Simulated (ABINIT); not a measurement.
## Run report: Ba, elastic calculation (part 1 of 2)

Ba (1 atom in the cell), computed with Kohn-Sham DFT of a periodic cell, PBE, SG15 NC PBE v1.2, no spin polarisation (ABINIT 10.8.3).

The structure derives from an entry of the Crystallography Open Database.

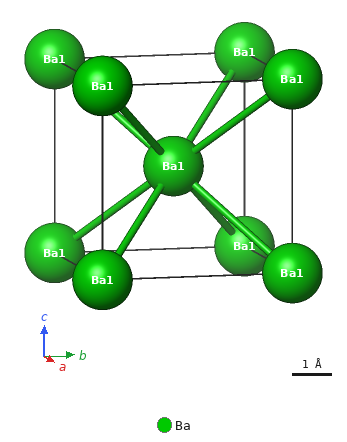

Figure 1. The structure as given in the input (ball-and-stick view of the cell 2 times as large as that of the calculation, set on its symmetry axes, seen slightly off an axis; atoms are numbered from 1 in the order of the input). An atom can appear more than once, as a periodic image. Near neighbours in the periodic cell (some may lie outside the picture): Ba has 8 Ba at 4.36 Å.

**Input file**
```
ndtset 2

pp_dirpath "./"
pseudos "Ba_ONCV_PBE-1.2.upf"

acell 4.3622588477 4.3622588477 4.3622588477 Angstrom
rprim
    -0.5773502692     0.5773502692     0.5773502692
     0.5773502692    -0.5773502692     0.5773502692
     0.5773502692     0.5773502692    -0.5773502692
ntypat 1
znucl 56
natom 1
typat 1
chkprim 0
chksymtnons 0
tolsym 1.0e-6
xred
            0.0            0.0            0.0

ecut 408.170794 eV
ecutsm 0.5

ngkpt 16 16 16
nshiftk 1
shiftk 0.0 0.0 0.0

ixc 11

nband 13
occopt 4
tsmear 0.00367493

nstep 80

prteig 0
prtebands 0
prtwf 0
prtden 0
prtpot 0

kptopt1 1
tolvrs1 1.0e-15
prtwf1 1
tolwfr1 1.0e-14
nbdbuf1 4
nline1 6

rfphon2 1
rfstrs2 3
rfatpol2 1 1
rfdir2 1 1 1
getwfk2 1
kptopt2 2
nqpt2 1
qpt2 0.0 0.0 0.0
tolvrs2 1.0e-9
```

**File mrgddb.in**
```
merged_DDB
Ba
2
runo_DS1_DDB
runo_DS2_DDB
```

**File anaddb.abi**
```
ddb_filepath "merged_DDB"
output_file "anaddb.abo"
outdata_prefix "ana"
asr 2
chneut 0
dipdip 0
dieflag 0
enunit 0
elaflag 5
instrflag 1
eivec 1
nph1l 1
qph1l 0.0 0.0 0.0 1.0
```

Command:
```bash
mpirun --bind-to none -np 4 abinit run.abi > log 2>&1
mrgddb < mrgddb.in > mrgddb.log 2>&1
anaddb anaddb.abi > anaddb.log 2>&1
```

**Log**
```
.Version 10.8.3 of ABINIT
 DATASET    1 : space group Im -3 m (#229); Bravais cI (body-center cubic)
================================================================================
 Values of the parameters that define the memory need for DATASET  1.
     intxc =       0    ionmov =       0      iscf =       7    lmnmax =       8
     lnmax =       8     mgfft =      30  mpssoang =       4    mqgrid =    3001
     natom =       1  nloc_mem =       1    nspden =       1   nspinor =       1
    nsppol =       1      nsym =      48    n1xccc =       0    ntypat =       1
    occopt =       4   xclevel =       2
       mpw =        1220          nfft =       27000          nkpt =         145
================================================================================
================================================================================

 DATASET    2 : space group Im -3 m (#229); Bravais cI (body-center cubic)
================================================================================
 Values of the parameters that define the memory need for DATASET  2 (RF).
     intxc =       0      iscf =       7    lmnmax =       8     lnmax =       8
     mgfft =      30  mpssoang =       4    mqgrid =    3001     natom =       1
  nloc_mem =       1    nspden =       1   nspinor =       1    nsppol =       1
      nsym =      48    n1xccc =       0    ntypat =       1    occopt =       4
   xclevel =       2
      nfft =       27000          nkpt =        2052
================================================================================
================================================================================

--------------------------------------------------------------------------------
------------- Echo of variables that govern the present computation ------------
--------------------------------------------------------------------------------
 -outvars: echo values of preprocessed input variables --------
            acell      8.2434745125E+00  8.2434745125E+00  8.2434745125E+00 Bohr
              amu      1.37327000E+02
          chkprim           0
      chksymtnons           0
             ecut      1.50000000E+01 Hartree
           ecutsm      5.00000000E-01 Hartree
           getwfk1          0
           getwfk2          1
                       outvar_i_n : Printing only first  50 k-points.
              ixc          11
           jdtset        1    2
                       outvar_i_n : Printing only first  50 k-points.
           kptopt1          1
           kptopt2          2
         kptrlatt       16    0    0      0   16    0      0    0   16
          kptrlen      1.31895592E+02
            natom           1
            nband1         13
            nband2         13
           nbdbuf1          4
           nbdbuf2          2
           ndtset           2
            ngfft          30      30      30
             nkpt1        145
             nkpt2       2052
            nline1          6
            nline2          4
             nqpt1          0
             nqpt2          1
            nstep          80
             nsym          48
           ntypat           1
                       prtocc : prtvol=0, do not print more k-points.
                       prtocc : prtvol=0, do not print more k-points.
           occopt           4
        optdriver1          0
        optdriver2          1
           prtden           0
        prtebands           0
           prteig           0
            prtwf1          1
            prtwf2          0
           rfphon1          0
           rfphon2          1
           rfstrs1          0
           rfstrs2          3
            rprim     -5.7735026920E-01  5.7735026920E-01  5.7735026920E-01
                       5.7735026920E-01 -5.7735026920E-01  5.7735026920E-01
                       5.7735026920E-01  5.7735026920E-01 -5.7735026920E-01
          spgroup         229
           tolsym      1.00000000E-06
           tolvrs1     1.00000000E-15
           tolvrs2     1.00000000E-09
           tolwfr1     1.00000000E-14
           tolwfr2     0.00000000E+00
           tsmear      3.67493000E-03 Hartree
            typat      1
                       outvars : Printing only first  50 k-points.
            znucl       56.00000

================================================================================

 chkinp: Checking input parameters for consistency, jdtset=   1.

 chkinp: Checking input parameters for consistency, jdtset=   2.

================================================================================
== DATASET  1 ==================================================================

--- !DatasetInfo
iteration_state: {dtset: 1, }
dimensions: {natom: 1, nkpt: 145, mband: 13, nsppol: 1, nspinor: 1, nspden: 1, mpw: 1220, }
cutoff_energies: {ecut:  15.0, pawecutdg:  -1.0, }
electrons: {nelect:   1.00000000E+01, charge:   0.00000000E+00, occopt:   4.00000000E+00, tsmear:   3.67493000E-03, }
meta: {optdriver: 0, ionmov: 0, optcell: 0, iscf: 7, paral_kgb: 0, }
...

 Exchange-correlation functional for the present dataset will be:
  GGA: Perdew-Burke-Ernzerhof functional - ixc=11
  J.P.Perdew, K.Burke, M.Ernzerhof, PRL 77, 3865 (1996)

 Real(R)+Recip(G) space primitive vectors, cartesian coordinates (Bohr,Bohr^-1):
 R(1)= -4.7593722  4.7593722  4.7593722  G(1)=  0.0000000  0.1050559  0.1050559
 R(2)=  4.7593722 -4.7593722  4.7593722  G(2)=  0.1050559  0.0000000  0.1050559
 R(3)=  4.7593722  4.7593722 -4.7593722  G(3)=  0.1050559  0.1050559  0.0000000
 Unit cell volume ucvol=  4.3123004E+02 bohr^3
 Angles (23,13,12)=  1.09471221E+02  1.09471221E+02  1.09471221E+02 degrees

 getcut: wavevector=  0.0000  0.0000  0.0000  ngfft=  30  30  30
         ecut(hartree)=     15.000   => boxcut(ratio)=   2.08737

--- Pseudopotential description ------------------------------------------------
- pspini: atom type   1  psp file is ./Ba_ONCV_PBE-1.2.upf
  56.00000  10.00000  150105                  znucl, zion, pspdat
12 -101130 3 -1 602                           pspcod,pspxc,lmax,lloc,mmax
     nproj     2     2     2     2

   3.57905451E+02                                ecore*ucvol(ha*bohr**3)
--------------------------------------------------------------------------------

================================================================================

--- !BeginCycle
iteration_state: {dtset: 1, }
solver: {iscf: 7, nstep: 80, nline: 6, wfoptalg: 0, }
tolerances: {tolwfr: 1.00E-14, tolvrs: 1.00E-15, }
...

     iter   Etot(hartree)      deltaE(h)  residm     vres2
 ETOT  1  -25.725414940286    -2.573E+01 9.780E-03 3.298E+00
 ETOT  2  -25.732502689066    -7.088E-03 6.131E-07 2.523E-02
 ETOT  3  -25.732508641678    -5.953E-06 1.043E-07 8.728E-04
 ETOT  4  -25.732508858733    -2.171E-07 8.981E-09 1.611E-05
 ETOT  5  -25.732508863006    -4.273E-09 1.793E-10 1.755E-07
 ETOT  6  -25.732508863041    -3.493E-11 1.551E-12 4.585E-09
 ETOT  7  -25.732508863041     9.592E-14 4.286E-14 7.659E-11
 ETOT  8  -25.732508863042    -7.105E-13 9.837E-15 4.939E-12
 ETOT  9  -25.732508863041     3.162E-13 9.901E-15 5.430E-13
 ETOT 10  -25.732508863042    -5.187E-13 9.931E-15 1.416E-14
 ETOT 11  -25.732508863042    -7.105E-13 9.968E-15 3.739E-17

 At SCF step   11  max residual=  9.97E-15 < tolwfr=  1.00E-14 AND vres2   =  3.74E-17 < tolvrs=  1.00E-15 =>converged.

 Cartesian components of stress tensor (hartree/bohr^3)
  sigma(1 1)=  2.75862284E-06  sigma(3 2)=  0.00000000E+00
  sigma(2 2)=  2.75862284E-06  sigma(3 1)=  0.00000000E+00
  sigma(3 3)=  2.75862284E-06  sigma(2 1)=  0.00000000E+00

--- !ResultsGS
iteration_state: {dtset: 1, }
comment   : Summary of ground state results
lattice_vectors:
- [ -4.7593722,   4.7593722,   4.7593722, ]
- [  4.7593722,  -4.7593722,   4.7593722, ]
- [  4.7593722,   4.7593722,  -4.7593722, ]
lattice_lengths: [   8.24347,    8.24347,    8.24347, ]
lattice_angles: [109.471, 109.471, 109.471, ] # degrees, (23, 13, 12)
lattice_volume:   4.3123004E+02
convergence: {deltae: -7.105E-13, res2:  3.739E-17, residm:  9.968E-15, diffor: null, }
etotal    :  -2.57325089E+01
entropy   :   0.00000000E+00
fermie    :   1.25284512E-01
cartesian_stress_tensor: # hartree/bohr^3
- [  2.75862284E-06,   0.00000000E+00,   0.00000000E+00, ]
- [  0.00000000E+00,   2.75862284E-06,   0.00000000E+00, ]
- [  0.00000000E+00,   0.00000000E+00,   2.75862284E-06, ]
pressure_GPa:  -8.1161E-02
xred      :
- [  0.0000E+00,   0.0000E+00,   0.0000E+00, Ba]
cartesian_forces: # hartree/bohr
- [ -0.00000000E+00,  -0.00000000E+00,  -0.00000000E+00, ]
force_length_stats: {min:   0.00000000E+00, max:   0.00000000E+00, mean:   0.00000000E+00, }
...

 Integrated electronic density in atomic spheres:
 ------------------------------------------------
 Atom  Sphere_radius  Integrated_density
    1        2.00000          5.22339463
================================================================================

 ----iterations are completed or convergence reached----

 Mean square residual over all n,k,spin=   31.861E-16; max=  99.679E-16
 reduced coordinates (array xred) for    1 atoms
       0.000000000000      0.000000000000      0.000000000000
 rms dE/dt=  0.0000E+00; max dE/dt=  0.0000E+00; dE/dt below (all hartree)
    1       0.000000000000      0.000000000000      0.000000000000

 cartesian coordinates (angstrom) at end:
    1      0.00000000000000     0.00000000000000     0.00000000000000

 cartesian forces (hartree/bohr) at end:
    1     -0.00000000000000    -0.00000000000000    -0.00000000000000
 frms,max,avg= 0.0000000E+00 0.0000000E+00   0.000E+00  0.000E+00  0.000E+00 h/b

 cartesian forces (eV/Angstrom) at end:
    1     -0.00000000000000    -0.00000000000000    -0.00000000000000
 frms,max,avg= 0.0000000E+00 0.0000000E+00   0.000E+00  0.000E+00  0.000E+00 e/A
 length scales=  8.243474512471  8.243474512471  8.243474512471 bohr
              =  4.362258847700  4.362258847700  4.362258847700 angstroms
 Fermi (or HOMO) energy (hartree) =   0.12528   Average Vxc (hartree)=  -0.26945
 Eigenvalues (hartree) for nkpt= 145  k points:
 kpt#   1, nband= 13, wtk=  0.00024, kpt=  0.0000  0.0000  0.0000 (reduced coord)
  -0.93607   -0.38347   -0.38347   -0.38347    0.02536    0.19271    0.19271    0.19271
   0.24350    0.24350    0.33089    0.33089    0.33089
      occupation numbers for kpt#   1
   2.00000    2.00000    2.00000    2.00000    2.00000    0.00000    0.00000    0.00000
   0.00000    0.00000    0.00000    0.00000    0.00000
 prteigrs : prtvol=0 or 1, do not print more k-points.

--- !EnergyTerms
iteration_state     : {dtset: 1, }
comment             : Components of total free energy in Hartree
kinetic             :  6.01450139601047E+00
hartree             :  4.51734198151563E+00
xc                  : -3.64111286357082E+00
Ewald energy        : -1.91161421846552E+01
psp_core            :  8.29964095976089E-01
local_psp           : -1.68616693334701E+01
non_local_psp       :  2.52458408905635E+00
internal            : -2.57325328191376E+01
'-kT*entropy'       :  2.39560951421874E-05
total_energy        : -2.57325088630425E+01
total_energy_eV     : -7.00217237750378E+02
band_energy         : -4.01524021694636E+00
...

 Cartesian components of stress tensor (hartree/bohr^3)
  sigma(1 1)=  2.75862284E-06  sigma(3 2)=  0.00000000E+00
  sigma(2 2)=  2.75862284E-06  sigma(3 1)=  0.00000000E+00
  sigma(3 3)=  2.75862284E-06  sigma(2 1)=  0.00000000E+00

-Cartesian components of stress tensor (GPa)         [Pressure= -8.1161E-02 GPa]
- sigma(1 1)=  8.11614860E-02  sigma(3 2)=  0.00000000E+00
- sigma(2 2)=  8.11614860E-02  sigma(3 1)=  0.00000000E+00
- sigma(3 3)=  8.11614860E-02  sigma(2 1)=  0.00000000E+00

================================================================================
== DATASET  2 ==================================================================

--- !DatasetInfo
iteration_state: {dtset: 2, }
dimensions: {natom: 1, nkpt: 2052, mband: 13, nsppol: 1, nspinor: 1, nspden: 1, mpw: 1220, }
cutoff_energies: {ecut:  15.0, pawecutdg:  -1.0, }
electrons: {nelect:   1.00000000E+01, charge:   0.00000000E+00, occopt:   4.00000000E+00, tsmear:   3.67493000E-03, }
meta: {optdriver: 1, rfphon: 1, rfstrs: 3, }
...

 mkfilename : getwfk/=0, take file _WFK from output of DATASET   1.

 Exchange-correlation functional for the present dataset will be:
  GGA: Perdew-Burke-Ernzerhof functional - ixc=11
  J.P.Perdew, K.Burke, M.Ernzerhof, PRL 77, 3865 (1996)

 Real(R)+Recip(G) space primitive vectors, cartesian coordinates (Bohr,Bohr^-1):
 R(1)= -4.7593722  4.7593722  4.7593722  G(1)=  0.0000000  0.1050559  0.1050559
 R(2)=  4.7593722 -4.7593722  4.7593722  G(2)=  0.1050559  0.0000000  0.1050559
 R(3)=  4.7593722  4.7593722 -4.7593722  G(3)=  0.1050559  0.1050559  0.0000000
 Unit cell volume ucvol=  4.3123004E+02 bohr^3
 Angles (23,13,12)=  1.09471221E+02  1.09471221E+02  1.09471221E+02 degrees
 setup1 : take into account q-point for computing boxcut.

 getcut: wavevector=  0.0000  0.0000  0.0000  ngfft=  30  30  30
         ecut(hartree)=     15.000   => boxcut(ratio)=   2.08737
--------------------------------------------------------------------------------

 symkchk : k-point set has full space-group symmetry.

 ==>  initialize data related to q vector <==

 The list of irreducible perturbations for this q vector is:
    1)    idir= 1    ipert=   1
    2)    idir= 1    ipert=   4
    3)    idir= 2    ipert=   4
    4)    idir= 3    ipert=   4
    5)    idir= 1    ipert=   5
    6)    idir= 2    ipert=   5
    7)    idir= 3    ipert=   5
```
